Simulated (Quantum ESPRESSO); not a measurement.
# Resistivity of Ir from phonon scattering

Ir (space group Fm3̄m, No. 225); a = 3.803 Å. Computed with LDA in Quantum ESPRESSO: phonons by linear response on 6 × 6 × 6 wavevectors and couplings interpolated to a 24 × 24 × 24 mesh.

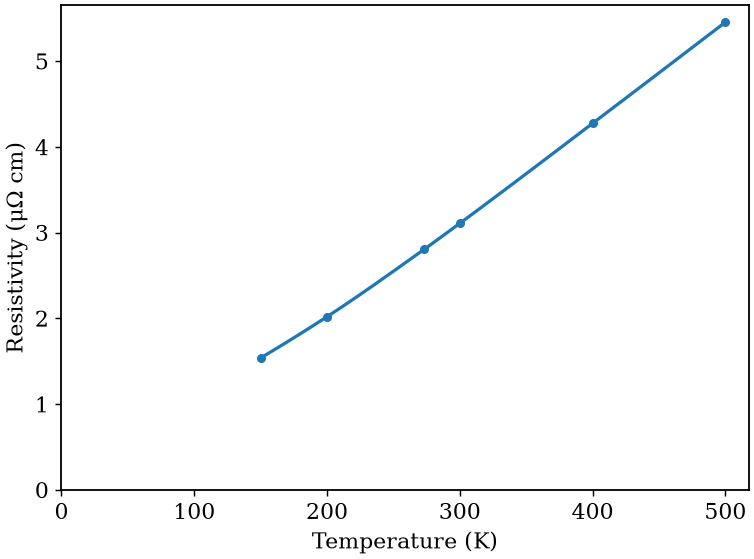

At 300 K scattering by phonons gives 3.11 μΩ cm. Above room temperature the resistivity rises as T to the power 1.10, almost in proportion to T. Impurities, defects and surfaces, which add to the resistivity of a real sample, are left out.

Spin–orbit coupling is left out; with Ir in the crystal it can change these values noticeably.

Measured cost of this study's runs, whether or not they are used above (LDA, Ir, 1 atom, k-mesh 12×12×12, cutoff 761.9 eV), all on 16 MPI ranks of Arm Neoverse V1, shared host:

| program | run | q-mesh | fine q-mesh | dense mesh | wall time |
| --- | --- | --- | --- | --- | --- |
| Quantum ESPRESSO's pw.x | SCF | – | – | – | 1.4 s |
| Quantum ESPRESSO's ph.x | phonons by linear response | 6×6×6 | – | – | 10 min |
| Quantum ESPRESSO's epw.x | resistivity from the Boltzmann equation | 6×6×6 | 12×12×12 | 24×24×24 | 14 min |

Each time is that of one step. Some steps read the files of earlier runs, which need not all be listed here.

[This study's Quantum ESPRESSO runs used version 7.5.]
